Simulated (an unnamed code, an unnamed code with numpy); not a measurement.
# AlAs: photoexcited carriers and the lattice, part 2 of 2

What does a dense electron–hole plasma do to the lattice of AlAs? The cell was relaxed beforehand at this level; its volume lies 2.3 % under that of the starting entry.

unnamed code; DFT LDA, scalar-relativistic, plane waves, PAW.

So far. Step 3 (Self-consistent run, excited electrons 0 e/cell): At this level the gap is 1.64 eV on the k-mesh of the self-consistent run, which can miss the band edges. The relaxed cell has a = 3.971, c = 6.529 Å (conventional setting).

**7. Self-consistent run, excited carriers**

File input.yaml:

```yaml
crystal:
  lattice:
    - [3.9710127188, 0.0, 0.0]
    - [-1.9855063594, 3.4389978932, 0.0]
    - [0.0, 0.0, 6.5285797469]
  atoms:
    - { symbol: Al, position: [0.3333333333, 0.6666666667, 0.0007861115] }
    - { symbol: Al, position: [0.6666666667, 0.3333333333, 0.5007861115] }
    - { symbol: As, position: [0.3333333333, 0.6666666667, 0.3752138885] }
    - { symbol: As, position: [0.6666666667, 0.3333333333, 0.8752138885] }
kpoints:
  mp_grid: { grid: [12, 12, 6] }
hamiltonian:
  xc: lda
scf:
  occupations: { method: fermi_dirac, width: 0.1, conduction_electrons: 0.16 }
  n_extra_bands: 10
output:
  forces: true
  stress: true
  eigenvalues: true
  populations: true
```

Launch:

```
dft run input.yaml --threads 4 --pin off --max-ram 8192MiB --backend cpu --events-out ev --progress --plain --runs-dir out
```

Numbers of over 12 decimals in the logs are rounded to 6 here.

Log:

```text
[...]
Crystal: 4 atoms, lattice volume = 89.156 Å³
Basis set: ecut = 420 eV, 1761 PW (Γ)
Bands: 29, of which v1, the nominal top of the filled ones, is band 18 counted from 1 (17 counted from 0)
Symmetry: 12 space group operations
[...]
k-points: 76 of 864 (time reversal used)
[...]
k-point 2: bands = [... 14 lower, 5.5878, 5.5878, 6.0693, 6.0693, 8.5019, 9.3246, 10.6332, 10.6332, ... 7 higher]
  k-point 75: bands = [... 14 lower, 2.8405, 2.8405, 5.0315, 5.0315, 9.0593, 9.0593, 10.9067, 10.9067, ... 7 higher]
--- Löwdin populations: 4 sites ---
  site symbol       q [e]
     0     Al      2.6145
     1     Al      2.6145
     2     As     15.3266
     3     As     15.3266
  spilling = 0.003275 (of n_electrons = 36.000000)
[key lines of the parts left out:]
SCF converged after 9 iterations
Free energy (F): -10574.670691 eV
Fermi energy:    7.140065 (holes 6.049238, electrons 8.230893) eV
P = ⅓ Tr σ = 0.2226 GPa (2.226 kbar)
```

Elapsed: 6 s, on 4 threads of Arm Neoverse V1, shared host; peak memory 0.43 GiB.

**8. Phonons, excited electrons 0.16 e/cell**

Edit input.yaml of step 7 so:

```diff
@@ -18,5 +18,5 @@
 output:
-  forces: true
-  stress: true
   eigenvalues: true
-  populations: true
+phonons:
+  method: fd
+  supercell: [1, 1, 1]
```

Log:

```text
[...]
Crystal: 4 atoms, lattice volume = 89.156 Å³
Basis set: ecut = 420 eV, 1761 PW (Γ)
Bands: 29, of which v1, the nominal top of the filled ones, is band 18 counted from 1 (17 counted from 0)
Symmetry: 12 space group operations
k-points: 76 of 864 (time reversal used)
[...]
k-point 2: bands = [... 14 lower, 5.5878, 5.5878, 6.0693, 6.0693, 8.5019, 9.3246, 10.6332, 10.6332, ... 7 higher]
  k-point 75: bands = [... 14 lower, 2.8405, 2.8405, 5.0315, 5.0315, 9.0593, 9.0593, 10.9067, 10.9067, ... 7 higher]
[...]
ASR residual: 6.820e-4 → 0.000e0 eV/Å²; symmetrization residual: 1.003e-4 eV/Å²
  largest component of a force at the reference: 4.5e-2 eV/Å
  ASR residual per site (eV/Å²): 6.82e-4 6.82e-4 1.59e-4 1.59e-4
[...]
[key lines of the parts left out:]
SCF converged after 11 iterations
Free energy (F): -10574.670691 eV
Fermi energy:    7.140062 (holes 6.049235, electrons 8.230889) eV
```

Wall time 47 s (4 threads); peak memory 0.76 GiB.

**9. Self-consistent run, excited carriers**

Edit input.yaml of step 8 so:

```diff
@@ -15,8 +15,8 @@
 scf:
-  occupations: { method: fermi_dirac, width: 0.1, conduction_electrons: 0.16 }
+  occupations: { method: fermi_dirac, width: 0.1, conduction_electrons: 0.4 }
   n_extra_bands: 10
 output:
+  forces: true
+  stress: true
   eigenvalues: true
-phonons:
-  method: fd
-  supercell: [1, 1, 1]
+  populations: true
```

Log:

```text
[...]
Crystal: 4 atoms, lattice volume = 89.156 Å³
Basis set: ecut = 420 eV, 1761 PW (Γ)
Bands: 29, of which v1, the nominal top of the filled ones, is band 18 counted from 1 (17 counted from 0)
Symmetry: 12 space group operations
[...]
k-points: 76 of 864 (time reversal used)
[...]
k-point 2: bands = [... 14 lower, 5.5225, 5.5225, 5.9989, 5.9989, 8.4738, 9.2880, 10.6193, 10.6193, ... 7 higher]
  k-point 75: bands = [... 14 lower, 2.8008, 2.8008, 4.9726, 4.9726, 9.0396, 9.0396, 10.8865, 10.8865, ... 7 higher]
--- Löwdin populations: 4 sites ---
  site symbol       q [e]
     0     Al      2.6525
     1     Al      2.6525
     2     As     15.2773
     3     As     15.2773
  spilling = 0.003905 (of n_electrons = 36.000000)
[key lines of the parts left out:]
SCF converged after 8 iterations
Free energy (F): -10574.077292 eV
Fermi energy:    7.094215 (holes 5.734689, electrons 8.453741) eV
P = ⅓ Tr σ = 0.7579 GPa (7.579 kbar)
```

Elapsed: 5.8 s, on 4 threads; peak memory 0.42 GiB; 22 s of CPU time.

**10. Phonons, excited electrons 0.4 e/cell**

Edit input.yaml of step 9 so:

```diff
@@ -18,5 +18,5 @@
 output:
-  forces: true
-  stress: true
   eigenvalues: true
-  populations: true
+phonons:
+  method: fd
+  supercell: [1, 1, 1]
```

Log:

```text
[...]
Crystal: 4 atoms, lattice volume = 89.156 Å³
Basis set: ecut = 420 eV, 1761 PW (Γ)
Bands: 29, of which v1, the nominal top of the filled ones, is band 18 counted from 1 (17 counted from 0)
Symmetry: 12 space group operations
k-points: 76 of 864 (time reversal used)
[...]
k-point 2: bands = [... 14 lower, 5.5225, 5.5225, 5.9989, 5.9989, 8.4738, 9.2880, 10.6193, 10.6193, ... 7 higher]
  k-point 75: bands = [... 14 lower, 2.8007, 2.8007, 4.9726, 4.9726, 9.0396, 9.0396, 10.8865, 10.8865, ... 7 higher]
[...]
ASR residual: 5.859e-4 → 0.000e0 eV/Å²; symmetrization residual: 2.056e-4 eV/Å²
  largest component of a force at the reference: 9.3e-2 eV/Å
  ASR residual per site (eV/Å²): 5.86e-4 5.86e-4 1.06e-4 1.06e-4
[...]
[key lines of the parts left out:]
SCF converged after 10 iterations
Free energy (F): -10574.077292 eV
Fermi energy:    7.094198 (holes 5.734663, electrons 8.453732) eV
```

Wall time 49 s (4 threads); peak memory 0.77 GiB.

**11. The series**

This step: DFT LDA, scalar-relativistic, plane waves, PAW (unnamed code with numpy post-processing).

At the cell of the ground state; adiabatic phonons, no LO-TO term. Series, by row:

```
x electrons a cell held in the conduction bands (e/cell)  carriers (cm^-3)  pressure change (GPa)  gap between the band sets (eV)  Fermi level - valence top (eV)  largest force component (eV/Å)  highest Γ mode (cm⁻¹)  lowest optical Γ mode (cm⁻¹)  lowest mode off Γ (cm⁻¹)
                                                       0                 0                  0.004                           1.644                               -                         4.00e-4                  363.6                          68.2                         -
                                                    0.04           4.49e20                  0.045                           1.655                               -                          0.0159                  350.6                          67.5                         -
                                                    0.16           1.79e21                  0.223                           1.685                               -                          0.0449                  334.4                          65.3                         -
                                                     0.4           4.49e21                  0.758                           1.742                               -                          0.0929                  309.9                          58.8                         -
```

The frequency by x electrons a cell held in the conduction bands:

```
x electrons a cell held in the conduction bands (e/cell)  highest Γ mode (cm⁻¹)  lowest optical Γ mode (cm⁻¹)
                                                   0.000                    364                          68.2
                                                   0.040                    351                          67.5
                                                   0.160                    334                          65.3
                                                   0.400                    310                          58.8
```

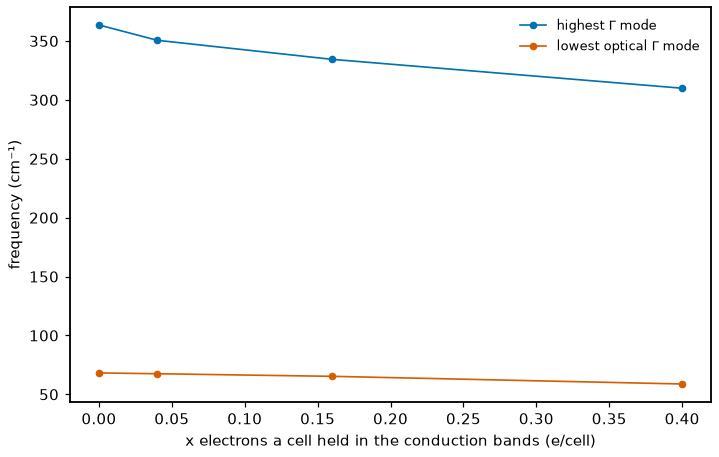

Frequency, plotted against x electrons a cell held in the conduction bands.

**12. Outcome**

```json
{
 "x electrons a cell held in the conduction bands (e/cell), first and last": "0 and 0.4",
 "carriers (cm^-3), first and last": "0 and 4.49e21",
 "pressure change (GPa), first and last": "0.004 and 0.758",
 "gap between the band sets (eV), first and last": "1.644 and 1.742",
 "largest force component (eV/Å), first and last": "4.00e-4 and 0.0929",
 "highest Γ mode (cm⁻¹), first and last": "363.6 and 309.9",
 "lowest optical Γ mode (cm⁻¹), first and last": "68.2 and 58.8"
}
```

With 0.4 excited electrons a cell the highest zone-centre frequency falls by 14.8 %. The highest zone-centre frequency goes from 364 to 310 cm⁻¹ at the last point. At the last point the carriers raise the mean pressure on the clamped cell by 0.8 GPa. Frequencies are ranked by size, not followed by pattern, so where modes cross a single mode can soften far more than these figures show. In the members of the series only the zone centre was solved for the phonons. The ions stay at their ground-state places. The gap column is the Kohn–Sham value and leaves out the change in screened exchange among the carriers. Electrons and holes keep separate Fermi levels, as after a light pulse and before recombination. Spin–orbit coupling is left out, which can shift and split bands of the heavier elements.

[Launcher and loader lines and one remark on files are left out of these logs.]

[Logs are printed without paths, hosts, clocks, repeated set-up lines and the standing remarks that a program may print on its own settings, such as how far it seeks lower states.]

[Hosts, paths, dates, database ids (printed as entryN), source tags and the programs' standing remarks are cut or masked in the printed files.]
